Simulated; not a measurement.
# Al₃GaN₄: a line through a two-coordinate scan, part 2 of 2

One line of a two-coordinate grid on Al₃GaN₄ (P-43m, No. 215; 8 atoms in the cell): equal engineering shear yz, xz and xy is varied, at equal normal strain along x, y and z = 2 %.

DFT PBE, scalar-relativistic, plane waves, PAW. The steps go on from the part before.

## 8. Point (3.7 %, 2 %)

File input.yaml:

```yaml
crystal:
  lattice:
    - [4.5273574075, 0.0814480475, 0.0814480475]
    - [0.0814480475, 4.5273574075, 0.0814480475]
    - [0.0814480475, 0.0814480475, 4.5273574075]
  atoms:
    - { symbol: Al, position: [0.5, 0.5, 0.0] }
    - { symbol: Al, position: [0.5, 0.0, 0.5] }
    - { symbol: Al, position: [0.0, 0.5, 0.5] }
    - { symbol: Ga, position: [0.0, 0.0, 0.0] }
    - { symbol: "N", position: [0.7440500565, 0.7440500565, 0.2559499435] }
    - { symbol: "N", position: [0.7440500565, 0.2559499435, 0.7440500565] }
    - { symbol: "N", position: [0.2559499435, 0.7440500565, 0.7440500565] }
    - { symbol: "N", position: [0.2559499435, 0.2559499435, 0.2559499435] }
basis:
  ecutwfc: 520.0
kpoints:
  mp_grid: { grid: [6, 6, 6] }
hamiltonian:
  xc: pbe
scf:
  occupations: { method: gaussian, width: 0.05 }
output:
  forces: true
  stress: true
  eigenvalues: true
```

Launch:

```bash
dft run input.yaml --threads 2 --pin off --max-ram 4096MiB --backend cpu --events-out ev --progress --plain --runs-dir out
```

Log, cut to the lines that bear on the results:

```text
Warning: RAYON_NUM_THREADS=2 ignored (pool sized by the plan → 2); use --threads N
[...]
Pseudopotentials: kind: paw
Pseudopotential: Al, paw, valence charge 3, recommended cutoff 420 eV (normal), Al.paw
Pseudopotential: Ga, paw, valence charge 13, recommended cutoff 420 eV (normal), Ga.paw
Pseudopotential: N, paw, valence charge 5, recommended cutoff 420 eV (normal), N.paw
Functional definition: PBE
[...]
Crystal: 8 atoms, lattice volume = 92.708 Å³
Basis set: ecut = 520 eV, 2513 PW (Γ), exchange–correlation on 72×72×72 points (8 copies of the dense FFT grid, shifted against one another)
Bands: 29, of which v1, the nominal top of the filled ones, is band 21 counted from 1 (20 counted from 0)
Symmetry: 6 space group operations
Space group: R3m (ITA 160), of the structure as read, at distance tolerance 4.5e-5 Å
k-points: 32 of 216 (time reversal used)
[...]
SCF converged after 6 iterations
Free energy (F): -6940.201481 eV
[...]
E sigma→0 (E₀):  -6940.201481 eV
Fermi energy:    8.150400 eV
[...]
--- Forces (eV/Å), atoms counted from 1 ---
  atom   1  Al     0.10706637     0.10706637     0.13749925
  atom   2  Al     0.10706637     0.13749925     0.10706637
  atom   3  Al     0.13749925     0.10706637     0.10706637
  atom   4  Ga     0.12445019     0.12445019     0.12445019
  atom   5  N     -0.12498279    -0.12498279    -0.15117091
  atom   6  N     -0.12498279    -0.15117091    -0.12498279
  atom   7  N     -0.15117091    -0.12498279    -0.12498279
  atom   8  N     -0.07498732    -0.07498732    -0.07498732
[...]
--- Stress (GPa, compression-positive) ---
       -9.113191      -5.837721      -5.837721
       -5.837721      -9.113191      -5.837721
       -5.837721      -5.837721      -9.113191
  P = ⅓ Tr σ = -9.1132 GPa (-91.132 kbar)
--- Band table (eV; the first three rows and the last of 32) ---
[... band rows left out ...]
[...]
```

Wall time 9.6 s (2 threads of Intel Xeon at 2.50GHz (Skylake/Cascade Lake), shared host); peak memory 0.42 GiB.

Energy on the map's scale: 44 meV/atom.

## 9. Point (7.3 %, 2 %)

Edit input.yaml of step 8 so:

```diff
@@ -2,5 +2,5 @@
   lattice:
-    - [4.5273574075, 0.0814480475, 0.0814480475]
-    - [0.0814480475, 4.5273574075, 0.0814480475]
-    - [0.0814480475, 0.0814480475, 4.5273574075]
+    - [4.5273574075, 0.1626741657, 0.1626741657]
+    - [0.1626741657, 4.5273574075, 0.1626741657]
+    - [0.1626741657, 0.1626741657, 4.5273574075]
   atoms:
```

Launch:

```bash
dft run input.yaml --threads 2 --pin off --max-ram 4096MiB --backend cpu --events-out ev --progress --plain --runs-dir out
```

Log, cut to the lines that bear on the results:

```text
Warning: RAYON_NUM_THREADS=2 ignored (pool sized by the plan → 2); use --threads N
[...]
Pseudopotentials: kind: paw
Pseudopotential: Al, paw, valence charge 3, recommended cutoff 420 eV (normal), Al.paw
Pseudopotential: Ga, paw, valence charge 13, recommended cutoff 420 eV (normal), Ga.paw
Pseudopotential: N, paw, valence charge 5, recommended cutoff 420 eV (normal), N.paw
Functional definition: PBE
[...]
Crystal: 8 atoms, lattice volume = 92.446 Å³
Basis set: ecut = 520 eV, 2537 PW (Γ), exchange–correlation on 72×72×72 points (8 copies of the dense FFT grid, shifted against one another)
Bands: 29, of which v1, the nominal top of the filled ones, is band 21 counted from 1 (20 counted from 0)
Symmetry: 6 space group operations
Space group: R3m (ITA 160), of the structure as read, at distance tolerance 4.5e-5 Å
k-points: 32 of 216 (time reversal used)
[...]
SCF converged after 6 iterations
Free energy (F): -6939.695744 eV
[...]
E sigma→0 (E₀):  -6939.695744 eV
Fermi energy:    8.122033 eV
[...]
--- Forces (eV/Å), atoms counted from 1 ---
  atom   1  Al     0.12449863     0.12449863     0.16646203
  atom   2  Al     0.12449863     0.16646203     0.12449863
  atom   3  Al     0.16646203     0.12449863     0.12449863
  atom   4  Ga     0.15314328     0.15314328     0.15314328
  atom   5  N     -0.15461624    -0.15461624    -0.20019431
  atom   6  N     -0.15461624    -0.20019431    -0.15461624
  atom   7  N     -0.20019431    -0.15461624    -0.15461624
  atom   8  N     -0.05922664    -0.05922664    -0.05922664
[...]
--- Stress (GPa, compression-positive) ---
       -6.901939     -11.222813     -11.222813
      -11.222813      -6.901939     -11.222813
      -11.222813     -11.222813      -6.901939
  P = ⅓ Tr σ = -6.9019 GPa (-69.019 kbar)
--- Band table (eV; the first three rows and the last of 32) ---
[... band rows left out ...]
[...]
```

It took 9.2 s on 2 threads of Intel Xeon at 2.50GHz (Skylake/Cascade Lake), shared host; peak memory 0.42 GiB.

On the map this point reads 107 meV/atom.

## 10. Grid point (11.0 %, 2 %)

Edit input.yaml of step 9 so:

```diff
@@ -2,5 +2,5 @@
   lattice:
-    - [4.5273574075, 0.1626741657, 0.1626741657]
-    - [0.1626741657, 4.5273574075, 0.1626741657]
-    - [0.1626741657, 0.1626741657, 4.5273574075]
+    - [4.5273574075, 0.2441222131, 0.2441222131]
+    - [0.2441222131, 4.5273574075, 0.2441222131]
+    - [0.2441222131, 0.2441222131, 4.5273574075]
   atoms:
```

Launch:

```bash
dft run input.yaml --threads 2 --pin off --max-ram 4096MiB --backend cpu --events-out ev --progress --plain --runs-dir out
```

Log, cut to the lines that bear on the results:

```text
[...]
SCF converged after 7 iterations
Free energy (F): -6938.886217 eV
[...]
E sigma→0 (E₀):  -6938.886217 eV
Fermi energy:    8.054848 eV
[...]
--- Forces (eV/Å), atoms counted from 1 ---
  atom   1  Al     0.08482421     0.08482421     0.12120766
  atom   2  Al     0.08482421     0.12120766     0.08482421
  atom   3  Al     0.12120766     0.08482421     0.08482421
  atom   4  Ga     0.11988993     0.11988993     0.11988993
  atom   5  N     -0.12635526    -0.12635526    -0.17613246
  atom   6  N     -0.12635526    -0.17613246    -0.12635526
  atom   7  N     -0.17613246    -0.12635526    -0.12635526
  atom   8  N      0.01807963     0.01807963     0.01807963
[...]
--- Stress (GPa, compression-positive) ---
       -3.363014     -16.329466     -16.329466
      -16.329466      -3.363014     -16.329466
      -16.329466     -16.329466      -3.363014
  P = ⅓ Tr σ = -3.3630 GPa (-33.630 kbar)
--- Band table (eV; the first three rows and the last of 32) ---
  k-point 0: bands = ["-7.9838", "-6.7572", "-6.7572", "-6.3433", "-6.0250", "-6.0250", "-5.1859", "-4.8177", "-4.8177", "1.3533", "2.1679", "2.1679", "4.5138", "4.5138", "4.5635", "5.5226", "5.5437", "5.5437", "6.2413", "7.1023", "7.1023", "9.0065", "9.8050", "10.0905", "10.0905", [...]
[...]
```

Run time: 8.7 s. Hardware: 2 threads of Intel Xeon at 2.50GHz (Skylake/Cascade Lake), shared host; peak memory 0.42 GiB.

Energy on the map's scale: 208 meV/atom.

## 11. Results

This closing draws on all 2 parts.

```
equal engineering shear yz, xz and xy (%)  step  energy (meV/atom)  slope (meV/atom per %)  pressure (GPa)  band gap on the k-mesh (eV)  largest force on an atom (eV/Å)
                                    −11.0     3                271                     −50            −1.4                         2.21                             2.56
                                     −7.3     5                125                     −30            −6.3                         2.43                             1.28
                                     −3.7     6                 46                     −14            −9.0                         2.66                             0.47
                                      0.0     7                 22                       0            −9.9                         2.84                             0.01
                                      3.7     8                 44                      12            −9.1                         2.69                             0.23
                                      7.3     9                107                      23            −6.9                         2.38                             0.30
                                     11.0    10                208                      33            −3.4                         1.90                             0.25
```

Energies count from the relaxed crystal. Slopes come from the forces (and the stress, where the cell changes), not from differences of energies.

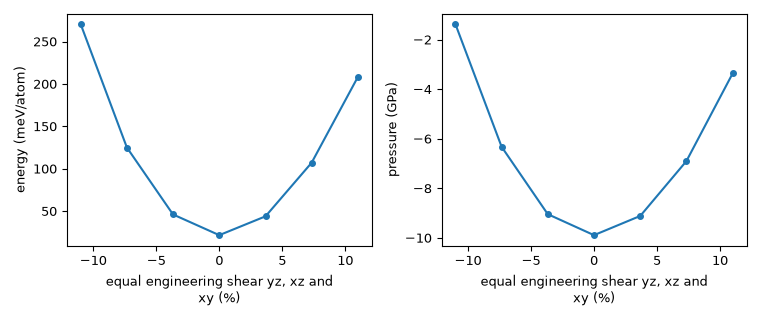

Energy and pressure along the line.

```csv
run,outcome
"step 4, run with ecutwfc 450 eV, mp_grid.shift [0.5, 0.5, 0.5] (against step 3)",+0.6 meV/atom; the gap on the mesh goes from 2.21 to 2.69 eV
```

In words: The lowest point of the line is at 0.0 %, 22 meV/atom from the zero. Energies and slopes round the minimum, fitted together, put the minimum at 0.00 %, with a curvature of about 3.4 meV/atom per %². Divided by the reference volume, that is a stiffness of about 510 GPa for this pattern of strain, with the ions clamped. The highest point computed, at −11.0 %, lies 249 meV/atom above the lowest. This is one cut through a surface in two coordinates; the map's lowest point lies off it. With the other coordinates free, the energies away from the reference would be the same or lower.

The gaps are Kohn-Sham values of a semilocal functional, not quasiparticle or optical gaps. Such gaps usually fall short of the measured ones.
